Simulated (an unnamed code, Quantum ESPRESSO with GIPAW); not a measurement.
# 19F and 71Ga NMR of K3GaF6, calculated, part 2 of 2

Wanted: NMR shieldings and quadrupolar couplings for each site of K3GaF6.

Quantum ESPRESSO with GIPAW; PBEsol.

So far. Step 3 (GIPAW: job nmr): Ga, K(1) and K(2) sit on cubic site symmetry, where the tensor must be isotropic. An axis of order three or more runs through F, so two principal values coincide and the skew is ±1. In this run the largest span is that of F (site symmetry 4mm), with principal values 246.6, 246.6 and 365.0 ppm. On F the most shielded direction lies along its short bond to Ga: a field along the bond can't mix the bonding orbital with those across it, so the paramagnetic term is smallest there.

## Step 4: Sites, surroundings and shifts

Spectra are read against a reference compound, and shifts rise as shieldings fall. A slope other than one corrects for the functional's tendency to overstate or understate differences of shielding.

To turn shieldings into shifts, lines fitted to measured solids are used. 19F: δ = (90.6 − σ) / 1.258, zero at CFCl3, fitted to 14 measured values, from BaF2, BaLiF3, CdF2, InF3, K3YF6, KF, LiF, MgF2 and NaF and others, with a scatter of 7.1 ppm r.m.s. (CaF2, LaF3 and ScF3 fall off this line, as semilocal functionals put their cations' empty d or f shells too low, and are left out), on σ without the shape term. Kinds of site that fitted badly were split off after the misses were seen, so the scatter is that of the points kept.

Covalently bonded atoms count as neighbours within 1.18 times the sum of their radii. Otherwise a cation's neighbours lie within 1.2 times its shortest bond (1.3 for large cations, each anion's radius taken off where they differ), and an anion's are the cations that count it.

```
site  atom no.  atoms in cell   surroundings     bonds (Å)  δ_iso (ppm)
  Ga         1              1           GaF6         1.899            -
K(1)         2              1            KF6         2.434            -
K(2)         3              2           KF12         3.075            -
   F         5              6  bound to GaK5  1.90 to 3.08       -155.5
```

By surroundings the K shieldings are 6-coordinate: 1137.2; 12-coordinate: 1240.9 ppm.

Simulated spectrum, 19F MAS at 62.5 kHz, 9.4 T (376.7 MHz), lines broadened by 2 ppm; rigid lattice, with dipolar and J couplings left out: a single narrow line at -155.5 ppm.

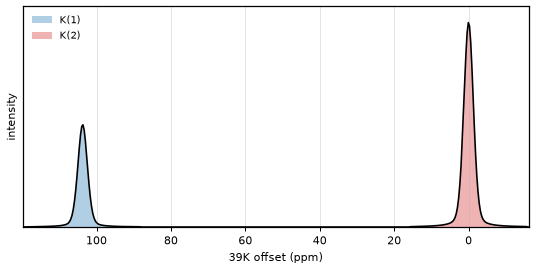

Simulated spectrum: 39K fast MAS, 11.7 T (23.3 MHz), lines broadened by 3 ppm; the axis counts ppm from the isotropic position of K(2), as −Δσ; rigid lattice, with dipolar and J couplings and satellite transitions left out. Most prominent maxima (ppm: height): 103.6: 0.50, 0.1: 1.00.

## Step 5: Other settings and structures

Each row names what was changed: the structure as given shows what the relaxation did; another mesh tests the sampling of the zone; another cutoff tests the basis.

Changes of σ_iso (ppm) against the run above (PBEsol, cutoffs 70 and 420 Ry, mesh 3×3×3).

```
                  run  f-sum miss     Ga   K(1)  K(2)      F
   structure as given      0.0037  -82.4  +21.7  +2.3  +16.6
           mesh 4×4×4      0.0023   +0.2   +0.3  +0.1   +0.3
cutoffs 85 and 510 Ry      0.0018   +0.3   -0.2  -0.2   -0.2
```

The largest move is -82.4 ppm, on Ga, from structure as given.

## Step 6: A run with a fault

For contrast, the same job on a spoilt input.

scf.in

```
&control
  calculation = 'scf'
  prefix = 'x'
  outdir = './tmp/'
  pseudo_dir = './'
/
&system
  ibrav = 0
  nat = 10
  ntyp = 3
  ecutwfc = 35
  ecutrho = 140
  nbnd = 41
/
&electrons
  conv_thr = 1.0d-10
  mixing_beta = 0.7
  electron_maxstep = 100
/
ATOMIC_SPECIES
  Ga 69.723 Ga.pbesol-dn-kjpaw_psl.1.0.0-gipaw.UPF
  K 39.098 K.pbesol-spn-kjpaw_psl.1.0.0-gipaw.UPF
  F 18.998 F.pbesol-n-kjpaw_psl.1.0.0-gipaw.UPF
CELL_PARAMETERS angstrom
  0.00000000 4.33245000 4.33245000
  4.33245000 0.00000000 4.33245000
  4.33245000 4.33245000 0.00000000
ATOMIC_POSITIONS crystal
  Ga 0.50000000 0.50000000 0.50000000
  K -0.00000000 -0.00000000 0.00000000
  K 0.75000000 0.75000000 0.75000000
  K 0.25000000 0.25000000 0.25000000
  F 0.71910493 0.71910493 0.28089507
  F 0.28089507 0.28089507 0.71910493
  F 0.71910493 0.28089507 0.71910493
  F 0.28089507 0.71910493 0.71910493
  F 0.28089507 0.71910493 0.28089507
  F 0.71910493 0.28089507 0.28089507
K_POINTS automatic
  3 3 3 0 0 0
```

On the command line:

```
$ mpirun -np 4 pw.x -nk 4 -in scf.in > scf.out
```

This SCF reached its threshold; then the response:

nmr.in

```
&inputgipaw
  job = 'nmr'
  prefix = 'x'
  tmp_dir = './tmp/'
  restart_mode = 'from_scratch'
  verbosity = 'low'
  q_gipaw = 0.01
  spline_ps = .true.
  conv_threshold = 1.0d-11
  use_nmr_macroscopic_shape = .false.
  pawproj(1) = .true.
  pawproj(2) = .true.
  pawproj(3) = .true.
/
```

On the command line:

```
$ mpirun -np 4 gipaw.x -in nmr.in > nmr.out
```

The log of the run:

```text
[banner, memory and clock lines left out]
[a note of our patched build left out]

     Parallelizing q-star over 1 images

     IMPORTANT: XC functional enforced from input :
     Exchange-correlation= PBESOL
                           (   1   4  10   8   0   0   0)
     Any further DFT definition will be discarded
     Please, verify this is what you really want

     In Ga.pbesol-dn-kjpaw_psl.1.0.0-gipaw.UPF the largest augmentation function (projectors 3 and 5, L = 1) is 7.7 times
     as large as its charge; the limit is 4.5
     Functions over the limit replaced by smooth ones with the moment of the charge, as in the saved run: 1

     Check: negative core charge=   -0.000034
[...]
projs nearly linearly dependent: l=0  n1,n2= 1, 2  s=  0.99583929
[...]
alpha_pv=     52.5086 eV

     spline_ps is .false., expect some extrapolation errors

     q-space interpolation up to    42.00 Rydberg

     GIPAW job: nmr
     NMR macroscopic correction: no
[...]
Computing the magnetic susceptibility     isolve=0    ethr=  0.1000E-10
[...]
Ga      1    anisotropy:     -0.00    eta:    0.0000
[...]
Atom  2  K   pos: (  0.000000  0.000000  0.000000)  Total sigma:        1129.33
[...]
K       2    anisotropy:      0.00    eta:    0.0000
[...]
Atom  3  K   pos: (  1.060660  1.060660  1.060660)  Total sigma:        1235.11
[...]
K       3    anisotropy:      0.00    eta:    0.0000
[...]
Atom  4  K   pos: (  0.353553  0.353553  0.353553)  Total sigma:        1235.11
[...]
Atom  5  F   pos: (  0.707107  0.707107  1.016968)  Total sigma:         293.92
[...]
F       5    anisotropy:    113.16    eta:    0.0000
[...]
Atom  6  F   pos: (  0.707107  0.707107  0.397246)  Total sigma:         293.92
[...]
Atom  7  F   pos: (  0.707107  1.016968  0.707107)  Total sigma:         293.92
[...]
Atom  8  F   pos: (  1.016968  0.707107  0.707107)  Total sigma:         293.92
[...]
Atom  9  F   pos: (  0.707107  0.397246  0.707107)  Total sigma:         293.92
[...]
Atom 10  F   pos: (  0.397246  0.707107  0.707107)  Total sigma:         293.92
[...]
```

The run ends without an error, but the fault (a lowered wave cutoff with a density cutoff of only 4 times it) moves σ_iso of Ga by +138.1 ppm (both without the shape term); the f-sum rule is missed by 0.26 electrons. Its numbers are not to be used. The smooth density needs four times the wave cutoff, and augmentation charges more.

## Step 7: Summary of results

| Item | Value |
| --- | --- |
| 19F shift | -155.5 ppm |
| 71Ga shielding without shape term | 1709 ppm |
| 39K shielding without shape term | 1137.2, 1240.9 ppm |

**Reading.** 19F has one site (bound to GaK5), with isotropic shift -155.5 ppm. Going to mesh 4×4×4 changes no isotropic shielding by more than 0.27 ppm, so the main run is converged in that respect. Going to cutoffs 85 and 510 Ry changes no isotropic shielding by more than 0.34 ppm, so the main run is converged in that respect. This build of gipaw.x prints that it is not audited and that its numbers are no references by themselves. It also reports spline_ps as false although the input sets it; why was not traced. The field gradients use PAW files made for PBE.

[Banner, clock, file and message-heading lines were taken out of the pw.x and gipaw.x logs.]

[Logs are printed without paths, hosts, clocks, repeated set-up lines and the standing remarks that a program may print on its own settings, such as how far it seeks lower states.]

[Hosts, paths, dates, database ids (printed as entryN), source tags and the programs' standing remarks are cut or masked in the printed files.]

[Where no reference line passes its bar on scatter, no shift is given, so a measured shift of this compound may stand uncompared.]

[This study's Quantum ESPRESSO runs used a patched development version (8.0dev).]
